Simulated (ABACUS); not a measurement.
Run report: MgO, band-structure run

System: MgO (Fm-3m, 2 atoms in the cell).
Method: Kohn-Sham DFT of a periodic cell, LDA, PseudoDojo NC SR 0.4.1 LDA standard, no spin polarisation (ABACUS 3.10.1).

The structure derives from a Materials Project entry. It belongs to a series of runs on one base structure; here: bands on the converged density.

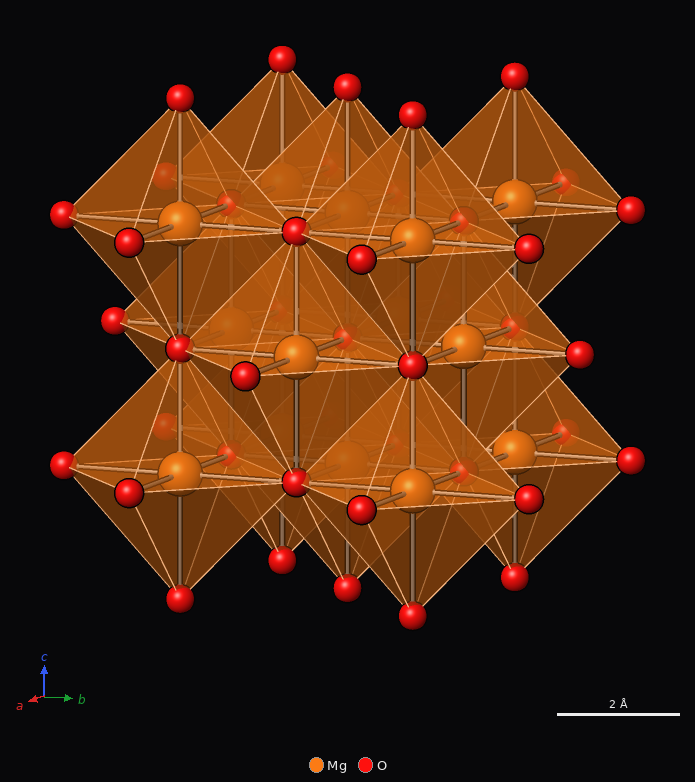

*The structure as given in the input (polyhedral view of the cell 4 times as large as that of the calculation, set on its symmetry axes, seen slightly off an axis; polyhedra are completed across the faces of the cell).*

## The input
```
INPUT_PARAMETERS
suffix              MgO
calculation         nscf
basis_type          pw
pseudo_dir          ./
symmetry            -1
dft_functional      pz
ecutwfc             84.0
pseudo_rcut         10
nspin               1
nbands              18
ks_solver           dav
smearing_method     fd
smearing_sigma      0.00367493
scf_thr             1e-08
scf_nmax            100
mixing_type         broyden
mixing_beta         0.7
init_chg            file
pw_diag_thr         1e-07
out_band            1
kpar                4
```

## File STRU
```
ATOMIC_SPECIES
Mg 24.3050 Mg.upf
O 15.9990 O.upf

LATTICE_CONSTANT
1.8897261246

LATTICE_VECTORS
0.0000000000 2.0970013927 2.0970013927
2.0970013927 0.0000000000 2.0970013927
2.0970013927 2.0970013927 0.0000000000

ATOMIC_POSITIONS
Direct

Mg
0.0
1
0.0000000000 0.0000000000 0.0000000000 1 1 1

O
0.0
1
0.5000000000 0.5000000000 0.5000000000 1 1 1
```

## File KPT
```
K_POINTS
12
Line
0.00000000 0.00000000 0.00000000 10 // G
0.50000000 0.00000000 0.50000000 10 // X
0.50000000 0.25000000 0.75000000 10 // W
0.37500000 0.37500000 0.75000000 10 // K
0.00000000 0.00000000 0.00000000 10 // G
0.50000000 0.50000000 0.50000000 10 // L
0.62500000 0.25000000 0.62500000 10 // U
0.50000000 0.25000000 0.75000000 10 // W
0.50000000 0.50000000 0.50000000 10 // L
0.37500000 0.37500000 0.75000000 1 // K
0.62500000 0.25000000 0.62500000 10 // U
0.50000000 0.00000000 0.50000000 1 // X
```

Machine: 4 threads of Intel Xeon (Granite Rapids), 16 GiB of memory available, shared host.

Command:
```bash
OMP_NUM_THREADS=1 mpirun -np 4 abacus > log
```

## Log
```
ABACUS v3.10.1

               Atomic-orbital Based Ab-initio Computation at UStc

 ------------------------------------------------------------------------------------

 READING GENERAL INFORMATION
                           global_out_dir = OUT.MgO/
                           global_in_card = INPUT
                               pseudo_dir = ./
                              orbital_dir =
                                    DSIZE = 4
                                    GSIZE = 1

 READING UNITCELL INFORMATION
                                    ntype = 2
                  lattice constant (Bohr) = 1.88973
              lattice constant (Angstrom) = 1

 READING ATOM TYPE 1
                               atom label = Mg
                      L=0, number of zeta = 1
                      L=1, number of zeta = 1
                      L=2, number of zeta = 1
             number of atom for this type = 1

 READING ATOM TYPE 2
                               atom label = O
                      L=0, number of zeta = 1
                      L=1, number of zeta = 1
                      L=2, number of zeta = 1
             number of atom for this type = 1

                        TOTAL ATOM NUMBER = 2
DIRECT COORDINATES
    atom                   x                   y                   z     mag                  vx                  vy                  vz
taud_Mg1            0.0000000000        0.0000000000        0.0000000000  0.0000        0.0000000000        0.0000000000        0.0000000000
taud_O1            0.5000000000        0.5000000000        0.5000000000  0.0000        0.0000000000        0.0000000000        0.0000000000

                          Volume (Bohr^3) = 124.458
                             Volume (A^3) = 18.4427

 Lattice vectors: (Cartesian coordinate: in unit of a_0)
                   +0              +2.097              +2.097
               +2.097                  +0              +2.097
               +2.097              +2.097                  +0
 Reciprocal vectors: (Cartesian coordinate: in unit of 2 pi/a_0)
            -0.238436           +0.238436           +0.238436
            +0.238436           -0.238436           +0.238436
            +0.238436           +0.238436           -0.238436
 The esolver type has been set to : ksdft_pw

                PAO radial cut off (Bohr) = 10

 Read in pseudopotential file is Mg.upf
                     pseudopotential type = NC
          exchange-correlation functional = SLAPWNOGXNOGC
                 nonlocal core correction = 0
                        valence electrons = 10
                                     lmax = 1
                           number of zeta = 3
                     number of projectors = 4
                           L of projector = 0
                           L of projector = 0
                           L of projector = 1
                           L of projector = 1
 XC functional updated to : pz
          exchange-correlation functional = PZ
                PAO radial cut off (Bohr) = 10

 Read in pseudopotential file is O.upf
                     pseudopotential type = NC
          exchange-correlation functional = SLA PW NOGXNOGC
                 nonlocal core correction = 1
                        valence electrons = 6
                                     lmax = 2
                           number of zeta = 2
                     number of projectors = 5
                           L of projector = 0
                           L of projector = 0
                           L of projector = 1
                           L of projector = 1
                           L of projector = 2
 XC functional updated to : pz
          exchange-correlation functional = PZ
     initial pseudo atomic orbital number = 9

 SETUP THE ELECTRONS NUMBER
            electron number of element Mg = 10
      total electron number of element Mg = 10
             electron number of element O = 6
       total electron number of element O = 6
            AUTOSET number of electrons:  = 16
                           occupied bands = 8
                                   NBANDS = 18
                                   NLOCAL = 18

%%%%%%%%%%%%%%%%%%%%%%%%%%%%%%%%%%%%%%%%%%%%%%%%%%%%%%%%%%%%%%%%%%%%%%%%%%%%%%%%%%%%%%%%%%%%%%%%%%%%%%%%%%
 Warning: the number of valence electrons in pseudopotential > 2 for Mg: [Ne] 3s2
 Pseudopotentials with additional electrons can yield (more) accurate outcomes, but may be less efficient.
 If you're confident that your chosen pseudopotential is appropriate, you can safely ignore this warning.
%%%%%%%%%%%%%%%%%%%%%%%%%%%%%%%%%%%%%%%%%%%%%%%%%%%%%%%%%%%%%%%%%%%%%%%%%%%%%%%%%%%%%%%%%%%%%%%%%%%%%%%%%%

 SETUP THE PLANE WAVE BASIS
 energy cutoff for charge/potential (unit:Ry) = 336
            fft grid for charge/potential = [ 36, 36, 36 ]
                        fft grid division = [ 1, 1, 1 ]
        big fft grid for charge/potential = [ 36, 36, 36 ]
                                     nbxx = 46656
                                     nrxx = 46656

 SETUP PLANE WAVES FOR CHARGE/POTENTIAL
                    number of plane waves = 12939
                         number of sticks = 733

 PARALLEL PW FOR CHARGE/POTENTIAL
     PROC   COLUMNS(POT)             PW
        1            733          12939
 --------------- sum -------------------
        1            733          12939
                            number of |g| = 180
                                  max |g| = 30.245
                                  min |g| = 0

----------- Double Check Mixing Parameters Begin ------------
mixing_type: broyden
mixing_beta: 0.7
mixing_gg0: 1
mixing_gg0_min: 0.1
mixing_ndim: 8
----------- Double Check Mixing Parameters End ------------

 SETUP K-POINTS
                                    nspin = 1
                                   nkstot = 102
K-POINTS DIRECT COORDINATES
 KPOINTS    DIRECT_X    DIRECT_Y    DIRECT_Z  WEIGHT
       1  0.00000000  0.00000000  0.00000000  1.0000
       2  0.05000000  0.00000000  0.05000000  1.0000
       3  0.10000000  0.00000000  0.10000000  1.0000
       4  0.15000000  0.00000000  0.15000000  1.0000
       5  0.20000000  0.00000000  0.20000000  1.0000
       6  0.25000000  0.00000000  0.25000000  1.0000
       7  0.30000000  0.00000000  0.30000000  1.0000
       8  0.35000000  0.00000000  0.35000000  1.0000
       9  0.40000000  0.00000000  0.40000000  1.0000
      10  0.45000000  0.00000000  0.45000000  1.0000
      11  0.50000000  0.00000000  0.50000000  1.0000
      12  0.50000000  0.02500000  0.52500000  1.0000
      13  0.50000000  0.05000000  0.55000000  1.0000
      14  0.50000000  0.07500000  0.57500000  1.0000
      15  0.50000000  0.10000000  0.60000000  1.0000
      16  0.50000000  0.12500000  0.62500000  1.0000
      17  0.50000000  0.15000000  0.65000000  1.0000
      18  0.50000000  0.17500000  0.67500000  1.0000
      19  0.50000000  0.20000000  0.70000000  1.0000
      20  0.50000000  0.22500000  0.72500000  1.0000
      21  0.50000000  0.25000000  0.75000000  1.0000
      22  0.48750000  0.26250000  0.75000000  1.0000
      23  0.47500000  0.27500000  0.75000000  1.0000
      24  0.46250000  0.28750000  0.75000000  1.0000
      25  0.45000000  0.30000000  0.75000000  1.0000
      26  0.43750000  0.31250000  0.75000000  1.0000
      27  0.42500000  0.32500000  0.75000000  1.0000
      28  0.41250000  0.33750000  0.75000000  1.0000
      29  0.40000000  0.35000000  0.75000000  1.0000
      30  0.38750000  0.36250000  0.75000000  1.0000
[... 72 further k points ...]

           k-point number in this process = 26
       minimum distributed K point number = 25

[... K-POINTS CARTESIAN COORDINATES: 26 rows ...]

[... K-POINTS DIRECT COORDINATES: 26 rows ...]

 SETUP PLANE WAVES FOR WAVE FUNCTIONS
     energy cutoff for wavefunc (unit:Ry) = 84
              fft grid for wave functions = [ 36, 36, 36 ]
                    number of plane waves = 2109
                         number of sticks = 211

 PARALLEL PW FOR WAVE FUNCTIONS
     PROC   COLUMNS(POT)             PW
        1            211           2109
 --------------- sum -------------------
        1            211           2109

 SETUP NONLOCAL PSEUDOPOTENTIALS IN PLANE WAVE BASIS
 Mg non-local projectors:
 projector 1 L=0
 projector 2 L=0
 projector 3 L=1
 projector 4 L=1
 O non-local projectors:
 projector 1 L=0
 projector 2 L=0
 projector 3 L=1
 projector 4 L=1
 projector 5 L=2
      TOTAL NUMBER OF NONLOCAL PROJECTORS = 21

 Init Non-Local PseudoPotential table :
 Init Non-Local-Pseudopotential done.

                                     npwx = 1639

 Make real space PAO into reciprocal space.
       max mesh points in Pseudopotential = 1001
     dq(describe PAO in reciprocal space) = 0.01
                                    max q = 1104

 number of pseudo atomic orbitals for Mg is 3
WARNING: norm of atomic wavefunction # 3 of atomic type Mg is 0.99982, renormalized

 number of pseudo atomic orbitals for O is 2

 -------------------------------------------
 NONSELF-CONSISTENT
 -------------------------------------------
                                 init_chg = file
 try to read charge from file
 Read in the charge density: OUT.MgO//MgO-CHARGE-DENSITY.restart

 PW ALGORITHM --------------- ION=   1  ELEC=   1--------------------------------
 k(1/102) Iter steps (avg)=9 threshold=1e-07
 k(2/102) Iter steps (avg)=9 threshold=1e-07
 k(3/102) Iter steps (avg)=8 threshold=1e-07
 k(4/102) Iter steps (avg)=9 threshold=1e-07
 k(5/102) Iter steps (avg)=9 threshold=1e-07
 k(6/102) Iter steps (avg)=12 threshold=1e-07
 k(7/102) Iter steps (avg)=12 threshold=1e-07
 k(8/102) Iter steps (avg)=22 threshold=1e-07
 k(9/102) Iter steps (avg)=22 threshold=1e-07
 k(10/102) Iter steps (avg)=17 threshold=1e-07
 k(11/102) Iter steps (avg)=16 threshold=1e-07
 k(12/102) Iter steps (avg)=18 threshold=1e-07
 k(13/102) Iter steps (avg)=17 threshold=1e-07
 k(14/102) Iter steps (avg)=22 threshold=1e-07
 k(15/102) Iter steps (avg)=22 threshold=1e-07
 k(16/102) Iter steps (avg)=23 threshold=1e-07
 k(17/102) Iter steps (avg)=20 threshold=1e-07
 k(18/102) Iter steps (avg)=21 threshold=1e-07
 k(19/102) Iter steps (avg)=21 threshold=1e-07
 k(20/102) Iter steps (avg)=18 threshold=1e-07
 k(21/102) Iter steps (avg)=18 threshold=1e-07
 k(22/102) Iter steps (avg)=18 threshold=1e-07
 k(23/102) Iter steps (avg)=17 threshold=1e-07
 k(24/102) Iter steps (avg)=20 threshold=1e-07
 k(25/102) Iter steps (avg)=20 threshold=1e-07
 k(26/102) Iter steps (avg)=19 threshold=1e-07
[... levels at 26 k points of this process ...]

 Density error is 0.00000000000
                          Error Threshold = 1.00000000000e-07
----------------------------------------------------------
     Energy           Rydberg                 eV
----------------------------------------------------------
 E_KohnSham     -151.8379219399      -2065.8609108613
 E_KS(sigma->0) -151.8379219399      -2065.8609108613
 E_Harris       -151.8379219399      -2065.8609108613
 E_band         -21.6351736169       -294.3616384091
 E_one_elec     -73.7960963821       -1004.0474009539
 E_Hartree      41.0133817530        558.0156860900
 E_xc           -23.8804416197       -324.9100767842
 E_Ewald        -95.1747656910       -1294.9191192131
 E_entropy(-TS) 0.0000000000         0.0000000000
 E_descf        0.0000000000         0.0000000000
 E_exx          0.0000000000         0.0000000000
 E_Fermi        0.7871835152         10.7101811788
----------------------------------------------------------

 charge density convergence is achieved
 final etot is -2065.8609109 eV
 EFERMI = 10.710181179 eV

 STATE ENERGY(eV) AND OCCUPATIONS    NSPIN == 1
 1/26 kpoint (Cartesian) = 0.0000 0.0000 0.0000 (1639 pws)
       1       -63.6131      0.0196078
       2       -31.0222      0.0196078
       3       -31.0222      0.0196078
       4       -31.0222      0.0196078
       5       -9.15252      0.0196078
       6        7.85087      0.0196078
       7        7.85087      0.0196078
       8        7.85087      0.0196078
       9        12.6628    2.15036e-19
      10        23.6102        0.00000
      11        23.6102        0.00000
      12        23.6102        0.00000
      13        27.5204        0.00000
      14        29.4204        0.00000
      15        29.4204        0.00000
      16        31.9420        0.00000
      17        31.9420        0.00000
      18        31.9420        0.00000

 2/26 kpoint (Cartesian) = 0.0000 0.023844 0.0000 (1635 pws)
       1       -63.6127      0.0196078
       2       -31.0244      0.0196078
       3       -31.0229      0.0196078
       4       -31.0229      0.0196078
       5       -9.11335      0.0196078
       6        7.64522      0.0196078
       7        7.81002      0.0196078
       8        7.81002      0.0196078
       9        12.8923    2.18006e-21
      10        23.0537        0.00000
      11        23.6963        0.00000
      12        23.6963        0.00000
      13        28.2469        0.00000
      14        28.6828        0.00000
      15        29.4986        0.00000
      16        32.0679        0.00000
      17        32.0679        0.00000
      18        32.6138        0.00000

 3/26 kpoint (Cartesian) = 0.0000 0.047687 0.0000 (1619 pws)
       1       -63.6118      0.0196078
       2       -31.0307      0.0196078
       3       -31.0251      0.0196078
       4       -31.0251      0.0196078
       5       -8.99924      0.0196078
       6        7.13013      0.0196078
       7        7.69409      0.0196078
       8        7.69409      0.0196078
       9        13.4807    1.68954e-26
      10        21.9681        0.00000
      11        23.9412        0.00000
      12        23.9412        0.00000
      13        27.3262        0.00000
      14        29.7322        0.00000
      15        29.8427        0.00000
      16        32.4486        0.00000
      17        32.4486        0.00000
      18        33.7642        0.00000

 4/26 kpoint (Cartesian) = 0.0000 0.071531 0.0000 (1607 pws)
       1       -63.6103      0.0196078
       2       -31.0404      0.0196078
       3       -31.0286      0.0196078
       4       -31.0286      0.0196078
       5       -8.82015      0.0196078
       6        6.47781      0.0196078
       7        7.52083      0.0196078
       8        7.52083      0.0196078
       9        14.2590    2.93321e-33
      10        20.8440        0.00000
      11        24.3094        0.00000
      12        24.3094        0.00000
      13        25.8784        0.00000
      14        30.1187        0.00000
      15        31.8168        0.00000
      16        33.0891        0.00000
      17        33.0891        0.00000
      18        34.8219        0.00000

 5/26 kpoint (Cartesian) = 0.0000 0.095374 0.0000 (1623 pws)
       1       -63.6084      0.0196078
       2       -31.0522      0.0196078
       3       -31.0330      0.0196078
       4       -31.0330      0.0196078
       5       -8.59219      0.0196078
       6        5.80690      0.0196078
       7        7.31386      0.0196078
       8        7.31386      0.0196078
       9        15.1089    1.21913e-40
      10        19.8166    1.56759e-81
      11        24.4781        0.00000
      12        24.7530        0.00000
      13        24.7530        0.00000
      14        30.6527        0.00000
      15        33.9873        0.00000
      16        33.9873        0.00000
      17        34.0341        0.00000
      18        35.5466        0.00000

 6/26 kpoint (Cartesian) = 0.0000 0.11922 0.0000 (1612 pws)
       1       -63.6064      0.0196078
       2       -31.0648      0.0196078
       3       -31.0378      0.0196078
       4       -31.0378      0.0196078
       5       -8.33661      0.0196078
       6        5.18552      0.0196078
       7        7.09759      0.0196078
       8        7.09759      0.0196078
       9        15.9509    5.91356e-48
      10        18.9264    8.44955e-74
      11        23.2074        0.00000
      12        25.2236        0.00000
      13        25.2236        0.00000
      14        31.3244        0.00000
      15        35.1192        0.00000
      16        35.1192        0.00000
      17        35.7433        0.00000
      18        36.4535        0.00000

[... levels at 20 further k points ...]

 --------------------------------------------
 !FINAL_ETOT_IS -2065.860910861299 eV
 --------------------------------------------

 Output bands in file: OUT.MgO/BANDS_1.dat
```

## Standard output
```
ABACUS v3.10.1

               Atomic-orbital Based Ab-initio Computation at UStc

 dft_functional readin is: pz
 dft_functional in pseudopot file is: SLAPWNOGXNOGC
 Please make sure this is what you need
 dft_functional readin is: pz
 dft_functional in pseudopot file is: SLA PW NOGXNOGC
 Please make sure this is what you need

%%%%%%%%%%%%%%%%%%%%%%%%%%%%%%%%%%%%%%%%%%%%%%%%%%%%%%%%%%%%%%%%%%%%%%%%%%%%%%%%%%%%%%%%%%%%%%%%%%%%%%%%%
 Warning: the number of valence electrons in pseudopotential > 2 for Mg: [Ne] 3s2
 Pseudopotentials with additional electrons can yield (more) accurate outcomes, but may be less efficient.
 If you're confident that your chosen pseudopotential is appropriate, you can safely ignore this warning.
%%%%%%%%%%%%%%%%%%%%%%%%%%%%%%%%%%%%%%%%%%%%%%%%%%%%%%%%%%%%%%%%%%%%%%%%%%%%%%%%%%%%%%%%%%%%%%%%%%%%%%%%%

 UNIFORM GRID DIM        : 36 * 36 * 36
 UNIFORM GRID DIM(BIG)   : 36 * 36 * 36
 ---------------------------------------------------------
 ---------------------------------------------------------
 SPIN    KPOINTS         PROCESSORS  THREADS
 1       102             4           4
 ---------------------------------------------------------
 Use plane wave basis
 ---------------------------------------------------------
 ELEMENT NATOM       XC
 Mg      1
 O       1
 ---------------------------------------------------------
 Initial plane wave basis and FFT box
 ---------------------------------------------------------
 -------------------------------------------
 NONSELF-CONSISTENT :
 -------------------------------------------
 START CHARGE      : file
 ITER       ETOT/eV          EDIFF/eV         DRHO     TIME/s
 DA1     -2.06586091e+03   0.00000000e+00   0.0000e+00   3.55
```

## Summary

- outcome: converged
- space group (tolerance 0.01 Å): Fm-3m (225)
- electrons treated: 16
- Fermi energy of the self-consistent step: 10.532 eV
- gap on the band path: 4.81 eV
- wall time: 4 s (CPU time 15 s)
- peak memory: 0.32 GiB
